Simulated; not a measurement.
## Single-point calculation of AlNi

AlNi (Pm-3m, 6 atoms in the cell), computed with DFT PBE, scalar-relativistic, plane waves, PAW, no spin polarisation.

The structure derives from an entry of the Crystallography Open Database. It belongs to a series of runs on one base structure; here: the reference on a denser mesh.

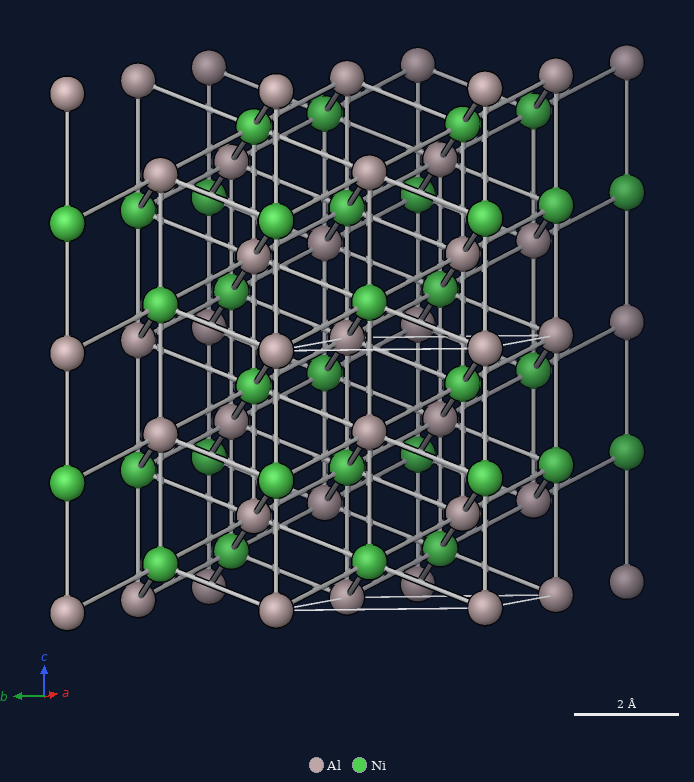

The structure (ball-and-stick view of the cell of the calculation, repeated 2 × 2 × 2, seen at an oblique angle). Near neighbours in the crystal (not all of them lie inside the picture): Al has 8 Ni at 2.51 Å; Ni has 8 Al at 2.51 Å.

## The input
```yaml
crystal:
  lattice:
    - [4.0914379701, 0.0, 0.0]
    - [-2.045718985, 3.5432892201, 0.0]
    - [0.0, 0.0, 5.0109676705]
  atoms:
    - { symbol: Al, position: [0.0, 0.0, 0.0] }
    - { symbol: Al, position: [0.6666666667, 0.3333333333, 0.3333333333] }
    - { symbol: Al, position: [0.3333333333, 0.6666666667, 0.6666666667] }
    - { symbol: Ni, position: [0.3333333333, 0.6666666667, 0.1666666667] }
    - { symbol: Ni, position: [0.0, 0.0, 0.5] }
    - { symbol: Ni, position: [0.6666666667, 0.3333333333, 0.8333333333] }
basis:
  ecutwfc: 420
kpoints:
  mp_grid: { grid: [21, 21, 16] }
hamiltonian:
  xc: pbe
scf:
  occupations: { method: gaussian, width: 0.1 }
output:
  forces: true
  stress: true
  eigenvalues: true
```

Hardware: 2 threads of Intel Xeon @ 2.50GHz (Skylake/Cascade Lake), 32 GiB of memory available, shared host.

Run as:
```bash
dft run input.yaml --threads 2 --pin off --max-ram 5120MiB --backend cpu --events-out ev --progress --plain --runs-dir out
```

## The program's output
```
Engine: dft, x86_64-unknown-linux-gnu
Pseudopotentials: kind: paw
Pseudopotential: Al, paw, valence charge 3, recommended cutoff 420 eV (normal), Al.paw
Pseudopotential: Ni, paw, valence charge 18, recommended cutoff 420 eV (normal), Ni.paw
Functional definition: PBE
  parameter kappa = 0.804
  parameter beta = 0.06672455060314922
  exchange = pbe_x(kappa = kappa, mu = beta*pi^2/3)
  correlation = pbe_c(beta = beta)
Crystal: 6 atoms, lattice volume = 72.645 Å³
Basis set: ecut = 420 eV, 1409 PW (Γ), exchange–correlation on 60×60×72 points (8 copies of the dense FFT grid, shifted against one another)
Bands: 38, of which v1, the nominal top of the filled ones, is band 32 counted from 1 (31 counted from 0)
Symmetry: 36 space group operations
Space group: Pm-3m (ITA 221), of the structure as read, at distance tolerance 4.2e-5 Å
k-points: 691 of 7056
Non-local potential: Al, projectors of the file, l = 0: 2, l = 1: 2, l = 2: 1
Non-local potential: Ni, projectors of the file, l = 0: 3, l = 1: 2, l = 2: 3, l = 3: 1
PAW form: soft (Blöchl's): semilocal exchange-correlation on the pseudo side does not see the compensation charge
PAW one-centre angular grid: Al, 110 points (default); XC on 64 Gauss nodes
PAW one-centre angular grid: Ni, 590 points (default); XC on 64 Gauss nodes
Initial density: superposition of atomic densities (neutral atoms: chi_scale 0, normalization atom), corrected by the library's trained network
Initial wavefunctions: pseudopotential atomic-orbital guess
Functional: x = pbe(κ = 0.804, μ = 0.2195149727645171), c = pbe(β = 0.06672455060314922)
SCF iter   1: F=—  HF=-19135.597573 eV  |F-HF|=—  |Δ(HF+E_count)|=         —  Δρ=1.14e-3  dr2=3.96e-4  ethr=1.77e-3  ⟨swp⟩=6.6  Hψ=108031  notcnv=0  defer=31
preconditioner: auto → Kerker (q_TF=auto, 2.664 Å⁻¹)  [metal: Δε(μ)=0.004 eV  Ē_g=6.511 eV  σ=0.100 eV  W_gap=0.02  n_scr=22 (ndim 8)  ℏωp=27.2 eV  f_vac=0.000  D(μ)=2.53/eV (n_scr^D=22)]
SCF iter   2: F=—  HF=-19135.597064 eV  |F-HF|=—  |Δ(HF+E_count)|=   5.10e-4  Δρ=9.12e-4  dr2=3.64e-4  ethr=6.29e-7  ⟨swp⟩=2.4  Hψ=52099  notcnv=0  defer=42
SCF iter   3: F=—  HF=-19135.597156 eV  |F-HF|=—  |Δ(HF+E_count)|=   9.24e-5  Δρ=7.84e-4  dr2=2.30e-4  ethr=5.77e-7  ⟨swp⟩=2.0  Hψ=36451  notcnv=0  defer=43
SCF iter   4: F=—  HF=-19135.597124 eV  |F-HF|=—  |Δ(HF+E_count)|=   3.20e-5  Δρ=1.61e-4  dr2=8.49e-6  ethr=3.65e-7  ⟨swp⟩=2.1  Hψ=32448  notcnv=0  defer=42
SCF iter   5: F=—  HF=-19135.597314 eV  |F-HF|=—  |Δ(HF+E_count)|=   1.90e-4  Δρ=6.70e-5  dr2=1.63e-6  ethr=1.35e-8  ⟨swp⟩=2.4  Hψ=37121  notcnv=0  defer=42
SCF iter   6: F=-19135.597314 eV  HF=-19135.597314 eV  |F-HF|=3.01e-8  |Δ(HF+E_count)|=   2.89e-7  Δρ=8.44e-6  dr2=3.75e-8  ethr=1.59e-10  ⟨swp⟩=7.1  Hψ=122665  notcnv=0
SCF 1 converged in 6 iterations: F = -19135.597314 eV  dr2 = 3.75e-8
  greatest PAW one-centre occupation: 1.001 electrons in one spin orbital (limit 2), on the Ni atom at site 5 (counted from 0), in its partial waves of l = 1
```

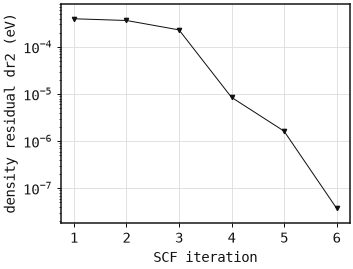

Convergence of the self-consistent field: density residual dr2 against the SCF iteration. The residual falls at every step.

```
SCF converged after 6 iterations
Free energy (F): -19135.597314 eV
Harris-Foulkes:  -19135.597314 eV  (|F-HF|=3.01e-8)
Internal energy: -19135.584691 eV  (E = F + TS)
E sigma→0 (E₀):  -19135.591002 eV
Entropy (-TS):   -0.012623 eV (-2.104 meV/atom)
Fermi energy:    13.770002 eV
--- Per-component energies (eV) ---
  E_band       = -1019.833075
  E_kinetic    = 931.739950
  E_local      = -13392.928431  (includes V_loc(G=0)·N_el)
  E_nonlocal   = 1943.302667
  E_hartree    = 5762.283848
  E_xc         = -378.216885
  E_vxc        = -421.070542  (∫ρ·V_xc dr)
  E_paw        = -6301.221917  (= ΣΔE_a)
  E_vpaw       = -1605.424889  (= ΣTr[D̂ρ^β])
  E_aug_tail   = 0.001459  (compensation charges beyond the density's cutoff)
  E_ewald      = -7700.545383
  E_smearing   = -0.012623  (= −TS)
  E_closure    = -0.000000  (closes the sum)
  Σ components = -19135.597314   (vs F -19135.597314, Δ=0.00e0)
--- Forces (eV/Å), atoms counted from 1 ---
  atom   1  Al     0.00000000     0.00000000     0.00000000
  atom   2  Al     0.00000000    -0.00000000     0.00000000
  atom   3  Al     0.00000000     0.00000000     0.00000000
  atom   4  Ni    -0.00000000     0.00000000     0.00000000
  atom   5  Ni    -0.00000000     0.00000000     0.00000000
  atom   6  Ni     0.00000000    -0.00000000    -0.00000000
  max |Σ_I F_I| component: 4.60e-27 eV/Å
--- Stress (GPa, compression-positive) ---
       -0.015134      -0.000000       0.000000
        0.000000      -0.015134      -0.000000
        0.000000      -0.000000       0.017135
  P = ⅓ Tr σ = -0.0044 GPa (-0.044 kbar)
--- Band table (eV; the first three rows and the last of 691) ---
  k-point 0: bands = ["-89.5088", "-89.5059", "-89.5059", "-49.9243", "-49.9243", "-49.9243", "-49.9243", "-49.9242", "-49.9242", "-49.9109", "-49.9109", "-49.9107", "2.6994", "7.9398", "7.9398", "10.2781", "10.2781", "10.2781", "10.2781", "10.5975", "10.5975", "11.8814", "11.8814", "11.9978", "11.9978", "11.9978", "11.9978", "12.2671", "12.2671", "12.2673", "15.7133", "15.7133", "15.7133", "15.7133", "17.5948", "17.5948", "19.1970", "19.1970"]
  k-point 1: bands = ["-89.5088", "-89.5061", "-89.5057", "-49.9252", "-49.9252", "-49.9251", "-49.9232", "-49.9232", "-49.9232", "-49.9110", "-49.9110", "-49.9107", "2.7232", "7.4499", "8.3879", "10.1640", "10.1640", "10.3946", "10.3946", "10.5996", "10.5996", "11.6980", "11.8847", "11.8847", "12.1257", "12.1257", "12.1585", "12.2586", "12.2613", "12.2613", "15.6866", "15.6866", "15.7564", "15.7564", "17.5422", "17.6420", "19.0814", "19.0814"]
  k-point 2: bands = ["-89.5088", "-89.5064", "-89.5055", "-49.9261", "-49.9261", "-49.9259", "-49.9221", "-49.9221", "-49.9221", "-49.9112", "-49.9112", "-49.9110", "2.7945", "6.9392", "8.7750", "10.0571", "10.0571", "10.5062", "10.5062", "10.6059", "10.6059", "11.5909", "11.7928", "11.7928", "12.2329", "12.2439", "12.2439", "12.2617", "12.2617", "12.5425", "15.6740", "15.6740", "15.8182", "15.8182", "17.4820", "17.6870", "18.7949", "18.7950"]
  k-point 690: bands = ["-89.5069", "-89.5069", "-89.5069", "-49.9315", "-49.9315", "-49.9315", "-49.9142", "-49.9142", "-49.9142", "-49.9140", "-49.9140", "-49.9140", "7.4920", "7.4920", "7.4920", "8.0033", "8.0033", "8.0033", "11.0805", "11.0805", "11.0805", "11.2946", "11.2946", "11.2946", "11.9702", "11.9702", "11.9702", "11.9936", "11.9936", "11.9936", "13.1578", "13.1578", "13.1578", "19.8217", "19.8217", "19.8217", "20.9024", "20.9024"]
```

## Results in brief

| quantity | value |
| --- | --- |
| outcome | converged |
| space group (tolerance 0.01 Å) | Pm-3m (221) |
| electrons treated | 63 |
| free energy | −19135.5973 eV |
| Fermi energy | 13.770 eV |
| gap on the k-point mesh | none (metallic) |
| pressure | 0.00 GPa |
| largest force (length of the vector) | under 0.001 eV/Å |
| wall time | 45 s (CPU time 89 s) |
| peak memory | 1.4 GiB |

## Remarks

The run has no spin polarisation, so a magnetic state may lie lower.
